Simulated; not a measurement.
# LuTlSe2: a changed input and its effect

System: LuTlSe2 (R-3m, 4 atoms in the cell).
Method of the first run: DFT, r2SCAN, PAW with the program's default frozen-core files, scalar-relativistic; levels at fixed fractional wave vectors of a strained or displaced cell, no spin polarisation.

The structure derives from a Materials Project entry. Text and figures count atoms from 1; the logs count them from 0 in places.

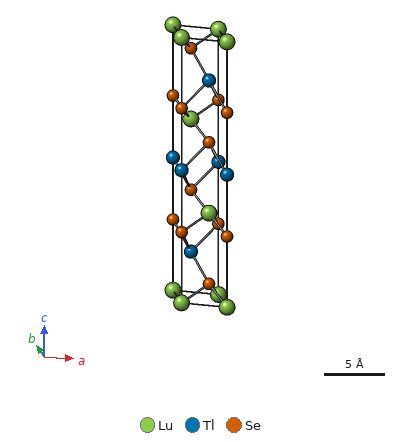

The structure (ball-and-stick view of the cell 3 times as large as that of the calculation, set on its symmetry axes, seen slightly off an axis). Near neighbours in the crystal (not all of them lie inside the picture): Lu has 6 Se at 2.82 Å; Tl has 6 Se at 3.31 Å; Se has 3 Lu at 2.82 Å and 3 Tl at 3.31 Å.

## The input, the first run
```yaml
crystal:
  lattice:
    - [2.04135899376, 1.17857916456, 7.75952766893]
    - [-2.04135899376, 1.17857916456, 7.75952766893]
    - [0.0, -2.35715832912, 7.75952766893]
  atoms:
    - { symbol: Lu, position: [0.0, 0.0, 0.0] }
    - { symbol: Tl, position: [0.5, 0.5, 0.5] }
    - { symbol: Se, position: [0.733336082726, 0.733336082726, 0.733336082726] }
    - { symbol: Se, position: [0.266663917274, 0.266663917274, 0.266663917274] }
kpoints:
  mp_grid: { grid: [6, 6, 6] }
scf:
  occupations: { method: fixed }
  convergence: { dr2_threshold: 1.0e-10 }
hamiltonian:
  xc: r2scan
  pseudopotentials: { kind: paw }
output:
  forces: true
  stress: true
  eigenstates:
    kpoints:
      - [0.0, 0.0, 0.0]
      - [0.0, 0.5, 0.5]
      - [0.5, 0.0, 0.5]
      - [0.5, 0.5, 0.0]
      - [0.5, 0.5, 0.5]
      - [-0.5, 0.0, 0.0]
      - [0.0, -0.5, 0.0]
      - [0.0, 0.0, -0.5]
  eigenvalues: true
```

Command:
```bash
dft run input.yaml --threads 1 --pin off --max-ram 3072MiB --backend cpu --events-out ev --progress --plain --runs-dir out
```

Hardware: 1 thread of Intel Xeon (Sapphire Rapids), 64 GiB of memory available, shared host.

## Output, shortened to warnings, some set-up lines, iterations and results (the first run)
```
Basis set: ecut = 500 eV, 2861 PW (Γ), FFT grids on a1−a3, a2−a3, a3, exchange–correlation on 120×120×240 points (64 copies of the dense FFT grid, shifted against one another)
Symmetry: 12 space group operations
k-points: 32 of 216
Initial density: superposition of atomic densities (neutral atoms: chi_scale 0, normalization atom), corrected by the library's trained network
[...]
SCF iter   1: F=—  HF=-37164.755411 eV  |F-HF|=—  |Δ(HF+E_count)|=         —  Δρ=6.93e-3  dr2=5.20e-2  dr2_τ=2.42e-2  ethr=1.77e-3  ⟨swp⟩=5.0  Hψ=4565  notcnv=0  defer=143
SCF iter   2: F=—  HF=-37164.749447 eV  |F-HF|=—  |Δ(HF+E_count)|=   5.96e-3  Δρ=3.89e-3  dr2=1.72e-2  dr2_τ=2.68e-3  ethr=7.43e-5  ⟨swp⟩=3.8  Hψ=3927  notcnv=0  defer=157
SCF iter   3: F=—  HF=-37164.744177 eV  |F-HF|=—  |Δ(HF+E_count)|=   5.27e-3  Δρ=2.10e-3  dr2=5.28e-3  dr2_τ=2.55e-4  ethr=2.46e-5  ⟨swp⟩=3.6  Hψ=2812  notcnv=0  defer=157
SCF iter   4: F=—  HF=-37164.743711 eV  |F-HF|=—  |Δ(HF+E_count)|=   4.65e-4  Δρ=8.84e-4  dr2=1.01e-3  dr2_τ=3.85e-5  ethr=7.55e-6  ⟨swp⟩=2.9  Hψ=2788  notcnv=0  defer=157
SCF iter   5: F=—  HF=-37164.743723 eV  |F-HF|=—  |Δ(HF+E_count)|=   1.16e-5  Δρ=2.46e-4  dr2=5.23e-5  dr2_τ=3.96e-6  ethr=1.45e-6  ⟨swp⟩=2.0  Hψ=2037  notcnv=0  defer=157
SCF iter   6: F=—  HF=-37164.743750 eV  |F-HF|=—  |Δ(HF+E_count)|=   2.65e-5  Δρ=8.47e-5  dr2=7.88e-6  dr2_τ=3.01e-7  ethr=7.47e-8  ⟨swp⟩=2.0  Hψ=2409  notcnv=0  defer=150
SCF iter   7: F=—  HF=-37164.743752 eV  |F-HF|=—  |Δ(HF+E_count)|=   2.31e-6  Δρ=1.34e-5  dr2=2.76e-7  dr2_τ=2.43e-8  ethr=1.13e-8  ⟨swp⟩=2.0  Hψ=1998  notcnv=0  defer=134
SCF iter   8: F=—  HF=-37164.743753 eV  |F-HF|=—  |Δ(HF+E_count)|=   1.08e-6  Δρ=4.80e-6  dr2=3.33e-8  dr2_τ=1.42e-9  ethr=3.94e-10  ⟨swp⟩=2.0  Hψ=2418  notcnv=0  defer=120
SCF iter   9: F=—  HF=-37164.743753 eV  |F-HF|=—  |Δ(HF+E_count)|=   8.62e-9  Δρ=1.09e-6  dr2=1.68e-9  dr2_τ=1.04e-10  ethr=4.76e-11  ⟨swp⟩=2.0  Hψ=2418  notcnv=0  defer=120
SCF iter  10: F=—  HF=-37164.743753 eV  |F-HF|=—  |Δ(HF+E_count)|=  9.46e-10  Δρ=3.53e-7  dr2=1.62e-10  dr2_τ=2.13e-11  ethr=2.40e-12  ⟨swp⟩=3.0  Hψ=2449  notcnv=0  defer=120
SCF iter  11: F=-37164.743753 eV  HF=-37164.743753 eV  |F-HF|=5.82e-11  |Δ(HF+E_count)|=  3.64e-11  Δρ=1.13e-7  dr2=1.63e-11  dr2_τ=8.67e-13  ethr=1.00e-12  ⟨swp⟩=12.5  …
SCF 1 converged in 11 iterations: F = -37164.743753 eV  dr2 = 1.63e-11
NSCF: frozen V_eff on 8 k-points
SCF converged after 11 iterations
Free energy (F): -37164.743753 eV
Harris-Foulkes:  -37164.743753 eV  (|F-HF|=5.82e-11)
Internal energy: -37164.743753 eV  (E = F + TS)
E sigma→0 (E₀):  -37164.743753 eV
Fermi energy:    9.467025 eV
--- Per-component energies (eV) ---
  E_band       = -865.588045
  E_kinetic    = 990.293978
  E_local      = -14524.380709  (includes V_loc(G=0)·N_el)
  E_nonlocal   = -304.108335
  E_hartree    = 6547.063272
  E_xc         = -632.639604
  E_vxc        = -663.466039  (∫ρ·V_xc dr)
  E_paw        = -21421.604787  (= ΣΔE_a)
  E_vpaw       = 503.743607  (= ΣTr[D̂ρ^β])
  E_aug_tail   = -0.000390  (compensation charges beyond the density's cutoff)
  E_vtau       = 38.203682  (kinetic-family band-sum trace: ∫τ·v_τ [+ j·A + Jᵃ·Aᵃ] dr)
  E_ewald      = -7817.554922
  E_core_change = -1.812256  (= ΣΔE_core)
  E_smearing   = -0.000000  (= −TS)
  E_closure    = 0.000000  (closes the sum)
  Σ components = -37164.743753   (vs F -37164.743753, Δ=0.00e0)
--- Forces (eV/Å), atoms counted from 1 ---
  atom   1  Lu    -0.00000000     0.00000000    -0.00000000
  atom   2  Tl     0.00000000     0.00000000     0.00000000
  atom   3  Se     0.00000000    -0.00000000     0.00035611
  atom   4  Se     0.00000000     0.00000000    -0.00035611
  max |Σ_I F_I| component: 5.42e-20 eV/Å
--- Stress (GPa, compression-positive) ---
        0.020135       0.000000       0.000000
        0.000000       0.020135      -0.000000
        0.000000      -0.000000      -0.007156
  P = ⅓ Tr σ = 0.0110 GPa (0.110 kbar)
```

The input of the second run differs as follows (lines with − go, lines with + come):
```diff
-    - [2.04135899376, 1.17857916456, 7.75952766893]
-    - [-2.04135899376, 1.17857916456, 7.75952766893]
-    - [0.0, -2.35715832912, 7.75952766893]
+    - [1.92840030616, 1.11336243587, 7.4289437609]
+    - [-1.92840030616, 1.11336243587, 7.4289437609]
+    - [0.0, -2.22672487174, 7.4289437609]
-    - { symbol: Se, position: [0.733336082726, 0.733336082726, 0.733336082726] }
-    - { symbol: Se, position: [0.266663917274, 0.266663917274, 0.266663917274] }
+    - { symbol: Se, position: [0.737067757599, 0.737067757599, 0.737067757599] }
+    - { symbol: Se, position: [0.262932242401, 0.262932242401, 0.262932242401] }
```

Predict how the results change.

With the same functional and potentials, the second run lies 110.9 meV per atom higher. The gap on the mesh goes from 1.29 to 0.74 eV. The pressure goes from 0.01 to 9.96 GPa. The volume per atom goes from 28.00 to 23.93 Å³. The number of SCF iterations is the same. The plane waves at Γ go from 2861 to 2403.

## Output, shortened to warnings, some set-up lines, iterations and results (the second run)
```
Basis set: ecut = 500 eV, 2403 PW (Γ), FFT grids on a1−a3, a2−a3, a3, exchange–correlation on 120×120×240 points (64 copies of the dense FFT grid, shifted against one another)
Symmetry: 12 space group operations
k-points: 32 of 216
Initial density: superposition of atomic densities (neutral atoms: chi_scale 0, normalization atom), corrected by the library's trained network
[...]
SCF iter   1: F=—  HF=-37164.285431 eV  |F-HF|=—  |Δ(HF+E_count)|=         —  Δρ=7.65e-3  dr2=5.44e-2  dr2_τ=3.49e-2  ethr=1.77e-3  ⟨swp⟩=5.0  Hψ=4715  notcnv=0  defer=132
SCF iter   2: F=—  HF=-37164.311988 eV  |F-HF|=—  |Δ(HF+E_count)|=   2.66e-2  Δρ=4.92e-3  dr2=2.43e-2  dr2_τ=3.17e-3  ethr=7.78e-5  ⟨swp⟩=3.8  Hψ=4007  notcnv=0  defer=158
SCF iter   3: F=—  HF=-37164.301073 eV  |F-HF|=—  |Δ(HF+E_count)|=   1.09e-2  Δρ=2.66e-3  dr2=7.67e-3  dr2_τ=2.98e-4  ethr=3.47e-5  ⟨swp⟩=3.3  Hψ=2555  notcnv=0  defer=159
SCF iter   4: F=—  HF=-37164.300217 eV  |F-HF|=—  |Δ(HF+E_count)|=   8.56e-4  Δρ=8.44e-4  dr2=7.62e-4  dr2_τ=3.86e-5  ethr=1.10e-5  ⟨swp⟩=2.0  Hψ=2275  notcnv=0  defer=159
SCF iter   5: F=—  HF=-37164.300285 eV  |F-HF|=—  |Δ(HF+E_count)|=   6.87e-5  Δρ=2.60e-4  dr2=4.78e-5  dr2_τ=3.27e-6  ethr=1.09e-6  ⟨swp⟩=2.0  Hψ=2027  notcnv=0  defer=160
SCF iter   6: F=—  HF=-37164.300303 eV  |F-HF|=—  |Δ(HF+E_count)|=   1.74e-5  Δρ=8.31e-5  dr2=7.07e-6  dr2_τ=2.92e-7  ethr=6.83e-8  ⟨swp⟩=2.0  Hψ=2408  notcnv=0  defer=154
SCF iter   7: F=—  HF=-37164.300306 eV  |F-HF|=—  |Δ(HF+E_count)|=   2.77e-6  Δρ=1.87e-5  dr2=4.24e-7  dr2_τ=2.26e-8  ethr=1.01e-8  ⟨swp⟩=2.0  Hψ=2011  notcnv=0  defer=143
SCF iter   8: F=—  HF=-37164.300308 eV  |F-HF|=—  |Δ(HF+E_count)|=   2.07e-6  Δρ=6.31e-6  dr2=4.13e-8  dr2_τ=1.68e-9  ethr=6.05e-10  ⟨swp⟩=2.0  Hψ=2386  notcnv=0  defer=135
SCF iter   9: F=—  HF=-37164.300308 eV  |F-HF|=—  |Δ(HF+E_count)|=   1.55e-8  Δρ=1.77e-6  dr2=3.05e-9  dr2_τ=1.84e-10  ethr=5.90e-11  ⟨swp⟩=2.1  Hψ=2413  notcnv=0  defer=135
SCF iter  10: F=—  HF=-37164.300308 eV  |F-HF|=—  |Δ(HF+E_count)|=  4.51e-10  Δρ=4.11e-7  dr2=1.29e-10  dr2_τ=3.27e-11  ethr=4.35e-12  ⟨swp⟩=2.7  Hψ=2433  notcnv=0  defer=135
SCF iter  11: F=-37164.300308 eV  HF=-37164.300308 eV  |F-HF|=2.18e-11  |Δ(HF+E_count)|=  2.18e-11  Δρ=1.41e-7  dr2=2.39e-11  dr2_τ=1.89e-12  ethr=1.00e-12  ⟨swp⟩=12.6  …
SCF 1 converged in 11 iterations: F = -37164.300308 eV  dr2 = 2.39e-11
NSCF: frozen V_eff on 8 k-points
SCF converged after 11 iterations
Free energy (F): -37164.300308 eV
Harris-Foulkes:  -37164.300308 eV  (|F-HF|=2.18e-11)
Internal energy: -37164.300308 eV  (E = F + TS)
E sigma→0 (E₀):  -37164.300308 eV
Fermi energy:    12.360349 eV
--- Per-component energies (eV) ---
  E_band       = -705.952747
  E_kinetic    = 1000.949785
  E_local      = -13545.774774  (includes V_loc(G=0)·N_el)
  E_nonlocal   = -304.513846
  E_hartree    = 6135.791066
  E_xc         = -637.098208
  E_vxc        = -669.441522  (∫ρ·V_xc dr)
  E_paw        = -21421.751437  (= ΣΔE_a)
  E_vpaw       = 503.123722  (= ΣTr[D̂ρ^β])
  E_aug_tail   = -0.000389  (compensation charges beyond the density's cutoff)
  E_vtau       = 38.122355  (kinetic-family band-sum trace: ∫τ·v_τ [+ j·A + Jᵃ·Aᵃ] dr)
  E_ewald      = -8390.090247
  E_core_change = -1.812256  (= ΣΔE_core)
  E_smearing   = -0.000000  (= −TS)
  E_closure    = -0.000000  (closes the sum)
  Σ components = -37164.300308   (vs F -37164.300308, Δ=0.00e0)
--- Forces (eV/Å), atoms counted from 1 ---
  atom   1  Lu     0.00000000    -0.00000000     0.00000000
  atom   2  Tl    -0.00000000     0.00000000     0.00000000
  atom   3  Se    -0.00000000     0.00000000    -0.00159784
  atom   4  Se     0.00000000    -0.00000000     0.00159784
  max |Σ_I F_I| component: 4.22e-30 eV/Å
--- Stress (GPa, compression-positive) ---
        9.951014       0.000000       0.000000
        0.000000       9.951014       0.000000
        0.000000       0.000000       9.990060
  P = ⅓ Tr σ = 9.9640 GPa (99.640 kbar)
```

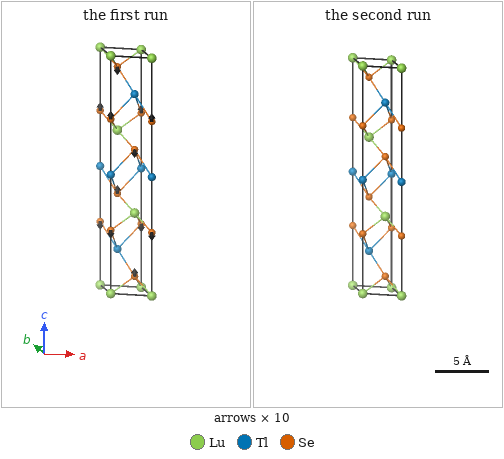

The two input geometries at one scale (ball-and-stick view of the cell 3 times as large as that of the calculation, set on its symmetry axes, seen slightly off an axis). The black arrows on the first give the shifts of the atoms relative to the cell, magnified 10 times. The largest moves relative to the cell, 0.083 Å, are those of Se atoms. Tl and Lu stay in place. The drawn cell changes as follows: a = b 4.083 → 3.857 Å (−5.5 %), c 23.279 → 22.287 Å (−4.3 %); the volume changes by −14.6 %. Among the contacts that change: Se–Tl 3.313 → 3.092 Å, Lu–Se 2.822 → 2.724 Å.

## The two runs side by side

```csv
quantity,the first run,the second run
outcome,converged,converged
free energy per atom (eV),−9291.1859,−9291.0751
gap on the mesh (eV),1.29,0.74
pressure (GPa),0.01,9.96
volume per atom (Å³),28.00,23.93
largest force (eV/Å),0.000,0.002
SCF iterations,11,11
irreducible k-points,32,32
plane waves at Γ,2861,2403
wall time (shared host),23 s,27 s
```

For both runs: Spin–orbit coupling is left out, which matters for Tl. For the second run: The cell is under a pressure of 10.0 GPa at this level, so it is not at its equilibrium volume.
